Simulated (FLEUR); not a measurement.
# GdCd: exchange couplings by hand from total energies

Can a spin model with one coupling foretell the energy of a further order of GdCd?

Program: FLEUR MaX-R8.1. Level of theory: PBE with U = 6 eV on Gd f; all-electron FLAPW, Dirac cores, scalar-relativistic bands. Results are calculated unless marked as measured.

### Step 1. The structure

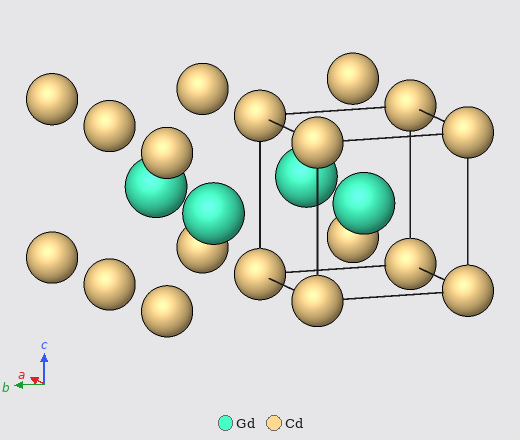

The cell as given, from a free direction (gadolinium teal, cadmium orange). 2×2×1 cells are drawn. Some periodic images of atoms are drawn too.

The cell comes from a database of computed structures and need not be the stable phase.

### Step 2. The parallel order

All energies count from this run. The U counters the self-interaction that shrinks the moments of a localised shell.

The file n_mmp_mat seeds the f occupations with whole cubic orbitals by Hund's first rule, so that the U acts from the first pass. inpgen writes inp.xml from crystal.txt; cutoffs, mixing, functional, smearing and local orbitals are then set in the file. The k list default-1 (kpts.xml, not shown) is a Γ-centred 6×6×6 mesh; where the ranks do not divide the number of points, some are split in two of half the weight.

inp.xml

```
<?xml version="1.0" encoding="UTF-8" standalone="no"?>
<fleurInput fleurInputVersion="0.39">
   <comment>
      GdCd
   </comment>
   <calculationSetup>
      <cutoffs Kmax="3.6" Gmax="10.8" GmaxXC="10.8" numbands="0"/>
      <scfLoop itmax="130" minDistance="0.0001" maxIterBroyd="15" imix="Anderson" alpha="0.05" precondParam="0.0" spinf="2.0" sdNocoIR="T"/>
      <coreElectrons ctail="T" frcor="F" kcrel="0" coretail_lmax="0"/>
      <xcFunctional name="pbe" relativisticCorrections="F"/>
      <magnetism jspins="2"/>
      <soc l_soc="F" theta="0.0" phi="0.0" spav="F"/>
      <expertModes spex="0" secvar="F"/>
      <geometryOptimization l_f="F" forcealpha="1.0" forcemix="BFGS" epsdisp="0.00001" epsforce="0.00001"/>
      <ldaU l_linMix="F" mixParam="0.05" spinf="1.0"/>
   </calculationSetup>
   <cell>
      <bzIntegration valenceElectrons="36.0" mode="hist" fermiSmearingEnergy="0.00293995">
         <kPointListSelection listName="default-1"/>
         <xi:include xmlns:xi="http://www.w3.org/2001/XInclude" href="kpts.xml"> </xi:include>
      </bzIntegration>
      <xi:include xmlns:xi="http://www.w3.org/2001/XInclude" href="sym.xml"> </xi:include>
      <bulkLattice scale="1.0">
         <bravaisMatrix>
            <row-1>    7.1045892802777475     0.0000000000000000     0.0000000000000000</row-1>
            <row-2>    0.0000000000000000     7.1045892802777475     0.0000000000000000</row-2>
            <row-3>    0.0000000000000000     0.0000000000000000     7.1045892802777475</row-3>
         </bravaisMatrix>
      </bulkLattice>
   </cell>
   <atomSpecies>
      <species name="Gadolinium7.001" element="Gd" atomicNumber="64">
         <mtSphere radius="2.8" gridPoints="925" logIncrement="0.014"/>
         <atomicCutoffs lmax="10" lnonsphr="8"/>
         <electronConfig flipSpins="F">
            <coreConfig>(1s1/2) (2s1/2) (2p1/2) (2p3/2) (3s1/2) (3p1/2) (3p3/2) (4s1/2) (3d3/2) (3d5/2) (4p1/2) (4p3/2) (4d3/2) (4d5/2)</coreConfig>
            <valenceConfig>(5s1/2) (5p1/2) (5p3/2) (6s1/2) (4f5/2) (4f7/2) (5d3/2) (5d5/2)</valenceConfig>
            <stateOccupation state="(4f5/2)" spinUp="2.5005" spinDown="0.4995"/>
            <stateOccupation state="(4f7/2)" spinUp="4.0" spinDown="0.0"/>
            <stateOccupation state="(5d3/2)" spinUp="0.4" spinDown="0.0"/>
            <stateOccupation state="(5d5/2)" spinUp="0.6" spinDown="0.0"/>
         </electronConfig>
         <energyParameters s="6" p="6" d="5" f="4"/>
         <ldaU l="3" U="6.0" J="0.0" l_amf="F"/>
         <lo type="SCLO" l="0" n="5" eDeriv="0"/>
         <lo type="SCLO" l="1" n="5" eDeriv="0"/>
      </species>
      <species name="Cadmium (Cd)" element="Cd" atomicNumber="48">
         <mtSphere radius="2.8" gridPoints="925" logIncrement="0.014"/>
         <atomicCutoffs lmax="10" lnonsphr="8"/>
         <electronConfig flipSpins="F">
            <coreConfig>(1s1/2) (2s1/2) (2p1/2) (2p3/2) (3s1/2) (3p1/2) (3p3/2) (4s1/2) (3d3/2) (3d5/2)</coreConfig>
            <valenceConfig>(4p1/2) (4p3/2) (5s1/2) (4d3/2) (4d5/2)</valenceConfig>
         </electronConfig>
         <energyParameters s="5" p="5" d="4" f="4"/>
         <lo type="SCLO" l="1" n="4" eDeriv="0"/>
      </species>
   </atomSpecies>
   <atomGroups>
      <atomGroup species="Gadolinium7.001">
         <relPos label="                   1">1.000/2.000 1.000/2.000 1.000/2.000</relPos>
         <force calculate="T" relaxXYZ="TTT"/>
      </atomGroup>
      <atomGroup species="Cadmium (Cd)">
         <relPos label="                   2">.0000000000 .0000000000 .0000000000</relPos>
         <force calculate="T" relaxXYZ="TTT"/>
      </atomGroup>
   </atomGroups>
   <output dos="F" band="F" slice="F">
      <bandDOS minEnergy="-.5*Htr" maxEnergy="0.5*Htr" sigma="0.015" storeEVData="T"/>
      <plotting iplot="0" polar="F">
         <plot TwoD="T" vec1="  1.0  0.0  0.0" vec2="  0.0  1.0  0.0" vec3="  0.0  0.0  1.0" zero="  0.0  0.0  0.0" file="plot"/>
      </plotting>
      <moessbauerParams electricFieldGradient="F" isomerShift="F" coreHyperfine="F" valenceHyperfine="F"/>
   </output>
</fleurInput>
```

crystal.txt

```
GdCd
&input film=F cartesian=F /
3.75958674000  0.00000000000  0.00000000000
0.00000000000  3.75958674000  0.00000000000
0.00000000000  0.00000000000  3.75958674000
1.8897261246
1.0 1.0 1.0

2
64 0.50000000000  0.50000000000  0.50000000000 : 7.001
48 0.00000000000  0.00000000000  0.00000000000

&kpt div1=6 div2=6 div3=6 gamma=T /
```

The run is started by

```console
$ OMP_NUM_THREADS=1 inpgen -f crystal.txt > inpgen.log  # inp.xml is then edited as shown
$ OMP_NUM_THREADS=1 mpirun -n 4 fleur_MPI > fleur.log
```

The log of the run:

```text
Welcome to FLEUR        (www.flapw.de)
      MaX-Release 8.1          (www.max-centre.eu)

 ========== k-point set info ==========
 Selected k-point list: default-1
 k-point list type: mesh
 6 x 6 x 6
 Number of k points: 20

 [... set-up left out ...]
 Iteration:     1   Distance:      22.14383504 me/bohr^3
 Iteration:     2   Distance:      21.10842445 me/bohr^3
 Iteration:     3   Distance:       6.42422149 me/bohr^3
 Iteration:     4   Distance:       2.47067105 me/bohr^3
 Iteration:     5   Distance:       0.70974511 me/bohr^3
[...]
[... left out ...]
            <freeEnergy value="-16876.6019767062"/>
            <extrapolationTo0K value="-16876.6013739259"/>
         </totalEnergy>
         [... left out ...]
         <ldaUDensityMatrixConvergence>
            <distance spin="1" distance="0.000000"/>
            <distance spin="2" distance="0.000000"/>
         </ldaUDensityMatrixConvergence>
         <densityConvergence units="me/bohr^3">
            <chargeDensity spin="1" distance="0.0000344720"/>
            <chargeDensity spin="2" distance="0.0000167535"/>
            <overallChargeDensity distance="0.0000349162"/>
            <spinDensity distance="0.0000414591"/>
         </densityConvergence>
      </iteration>
```

Elapsed: 15 s, on 4 MPI ranks of Arm Neoverse V1, shared host; peak memory 0.27 GiB.

Spin moment in the muffin-tin sphere by atom:

```tsv
atom	spin moment in the muffin-tin sphere (μB)
Gd1	7.35
Cd2	0.03
```

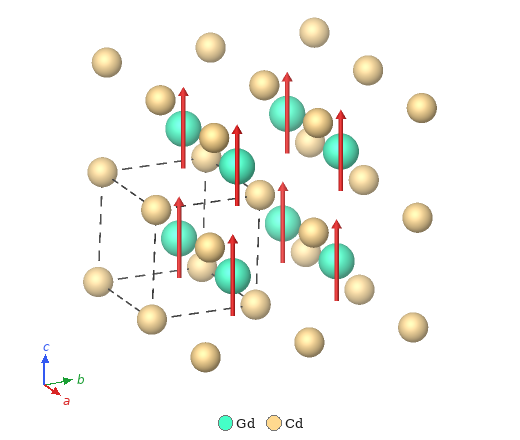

Spin moment in the muffin-tin sphere as arrows, the longest 7.35 μB. Up and down stand for the sign. Arrows give size and sign along the axis of quantisation, drawn up and down the page. 2×2×2 cells are drawn. Some periodic images of atoms are drawn too.

Read from the output:

```yaml
free_energy: -459235.7349 eV
program_s_band_gap_on_this_mesh_in_a_metal_only_a_level_spacing: 0.03238 eV
magnetization: 7.740 μB
final_state: ferromagnetic
```

After 18 cycles the largest moment stands at 7.35 μB.

### Step 3. The orders used for the fit

The other orders were run with the same settings, on meshes that hold the same points. Free energies are divided by the number of Gd atoms; q is in fractions of the reciprocal vectors of the first run's cell.

```tsv
order	atoms	mesh	free energy (eV)	eV per Gd	largest moment (μB)
F +	2	6×6×6	-459235.7349	-459235.7349	7.35
AF q=(0,0,1/2) +-	4	6×6×3	-918471.4011	-459235.7006	7.30
```

### Step 4. Counting neighbours

With E = −Σ J e_i·e_j over ordered pairs of unit vectors, turning a neighbour from parallel to opposed costs 2J a Gd atom. So an order lies 2 Σ n J over the parallel one, n being the opposed neighbours in each shell.

```tsv
shell	distance (Å)	neighbours	opposed in AF q=(0,0,1/2) +-	opposed in AF q=(1/2,1/2,1/2) +-
J1	3.76	6	2	6
J2	5.32	12	8	0
```

Only J1 is kept.

### Step 5. Solving

```
2 × 2 × J1 = +34.3 meV    (AF q=(0,0,1/2) +-)
J1 = +8.57 meV
```

### Step 6. The test

The couplings now give the orders that were left out:

```
2 × 6 × (+8.57) = +102.8 meV    (AF q=(1/2,1/2,1/2) +-)
```

The runs themselves:

```tsv
order	atoms	mesh	free energy (eV)	eV per Gd	largest moment (μB)	over the parallel order (meV)	foretold (meV)
AF q=(1/2,1/2,1/2) +-	4	3×6×6	-918471.3010	-459235.6505	7.19	+84.4	+102.8
```

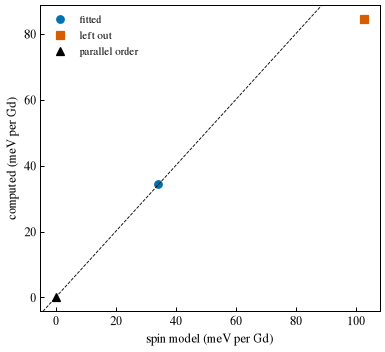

Computed energies of the orders against the model; the dashed line marks agreement.

### Step 7. One more shell

One try is to add the next shell, though changing moments can also cause the miss. Both differences then fix both couplings, and no order is left for a test.

```
2 × 2 × J1 + 2 × 8 × J2 = +34.3 meV    (AF q=(0,0,1/2) +-)
2 × 6 × J1 = +84.4 meV    (AF q=(1/2,1/2,1/2) +-)
J1 = +7.03 meV
J2 = +0.39 meV
```

### Step 8. Mean-field temperature

```
gain of F + over disorder = (6 − 2 × 0) × (+7.03) + (12 − 2 × 0) × (+0.39) = 46.9 meV
T = 2 × 46.9 / (3 × 0.08617) = 363 K
```

### Step 9. What came out

```
effective coupling of the reversed pairs, counted on J1 (Gd–Gd at 3.76 Å) : 8.57 meV
largest miss on the orders left out                                       : 18 meV
J1 with two shells                                                        : 7.03 meV
J2 with two shells                                                        : 0.39 meV
mean-field ordering temperature                                           : 363 K
```

**Reading.** The model misses the order left out by 18 meV, 22 % of the largest distance from the parallel order, so it holds only roughly. With the next shell added the couplings are J1 = +7.03 and J2 = +0.39 meV, untested. The largest moments of the orders differ by 2.1 % of the greatest. One difference fixes one number: it sums all reversed shells and need not be the coupling of the nearest one, even in sign. Mean field overstates the temperature of the model, and classical spins understate it for small quantum spins, by up to the factor (S+1)/S. The f shell is half filled, so the spin-only picture is fair.

[Logs and program files are shortened in this print: banners, set-up blocks, solver, clock and traceback lines can be left out without a mark of their own.]

[Logs are printed without paths, hosts, clocks, repeated set-up lines and the standing remarks that a program may print on its own settings, such as how far it seeks lower states.]

[Hosts, paths, dates, database ids (printed as entryN), source tags and the programs' standing remarks are cut or masked in the printed files.]

[Where a cell is said to come from a database of computed structures, the database is the Materials Project.]
